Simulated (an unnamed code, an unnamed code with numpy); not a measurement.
## TiO2: Seebeck coefficient, 600 K against p-type doping, fitted and tested on a withheld row

System: TiO2, 4 Ti and 8 O in the cell, space group Pbcn. Cell as run: a = 4.538, b = 5.495, c = 4.879 Å, angles 90.0, 90.0, 90.0°, 12 atoms. From the study “Band extrema and thermoelectric coefficients of TiO2”.

Method: DFT PBEsol, scalar-relativistic, plane waves, PAW; PAW set soft_1 (unnamed code). Settings shared by all rows: cutoff 600 eV. Semilocal functionals usually give gaps that are too small, and light masses that are too light along with them.

Boltzmann transport in rigid bands with a constant relaxation time, without phonon drag. Mean of the diagonal.

The table, with one value held back:

| p-type doping (cm⁻³) | Seebeck coefficient, 600 K (μV/K) |
| --- | --- |
| 1.000e17 | 971.6 |
| 1.000e18 | 773.2 |
| 3.000e18 | 678.5 |
| 1.000e19 | 575.0 |
| 3.000e19 | ? |
| 1.000e20 | 378.7 |
| 3.000e20 | 288.6 |
| 1.000e21 | 199.2 |

Q: Fit the rows given and predict the Seebeck coefficient, 600 K at p-type doping = 3.000e19 cm⁻³.

**Law.** For a non-degenerate semiconductor the Seebeck coefficient moves by (k/e) ln 10 = 198 μV/K for each decade of carriers, a straight line in log10 n. Only rows with |S| over 200 μV/K (a picked bound, near the onset of degeneracy) and past any maximum of |S| are used. In symbols, S = c0 + c1 log10 n, with Seebeck coefficient, 600 K in μV/K.

**Fit.** Least squares on 6 rows: the means are 18.8257 for log10 n and 610.933 for the value; the sums about the means are Sxx = 8.27271 and Sxy = -1627.26. So c1 = Sxy/Sxx = -196.702 and c0 = 610.933 − c1 × 18.8257 = 4313.98.

| p-type doping (cm⁻³) | log10 n | computed | fit | computed − fit |
| --- | --- | --- | --- | --- |
| 1.000e17 | 17 | 971.6 | 970.05 | 1.55 |
| 1.000e18 | 18 | 773.2 | 773.34 | -0.14 |
| 3.000e18 | 18.477 | 678.5 | 679.52 | -1.02 |
| 1.000e19 | 19 | 575.0 | 576.64 | -1.64 |
| 1.000e20 | 20 | 378.7 | 379.94 | -1.24 |
| 3.000e20 | 20.477 | 288.6 | 286.11 | 2.49 |

The slope is -197 μV/K a decade, 99 % of the non-degenerate 198.

**Prediction.** At p-type doping = 3.000e19 cm⁻³, log10 n = 19.477, so the law predicts 482.82 μV/K. The computed value is 480.8 μV/K, 2.02 below the prediction (0.4 % of it). The row lies between fitted rows, so this is an interpolation. The miss is 1.3 times the rms residual of the fit, 1.52.

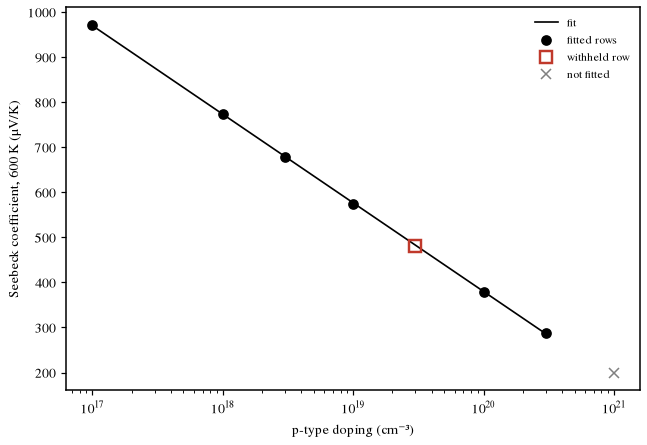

The rows, the fitted law and the withheld row.

Measured cost of this study's runs, whether or not they are used above (unnamed code, PBEsol, TiO2, 12 atoms, k-mesh 4×4×4, cutoff 600 eV), all on 4 threads of Arm Neoverse V1, shared host:

| run | dense mesh | runs | wall time |
| --- | --- | --- | --- |
| SCF | – | 1 | 5.6 s |
| cell relaxation | – | 3 | 24 to 37 s each |
| SCF, dense-mesh levels and bands, from a saved state | 10×8×10 | 1 | 44 s |
| SCF and states at listed k-points, from a saved state | – | 3 | 14 to 49 s each |

Each time is that of one step. Some steps read the files of earlier runs, which need not all be listed here.

[Hosts, paths, dates, database ids (printed as entryN), source tags and the programs' standing remarks are cut or masked in the printed files.]
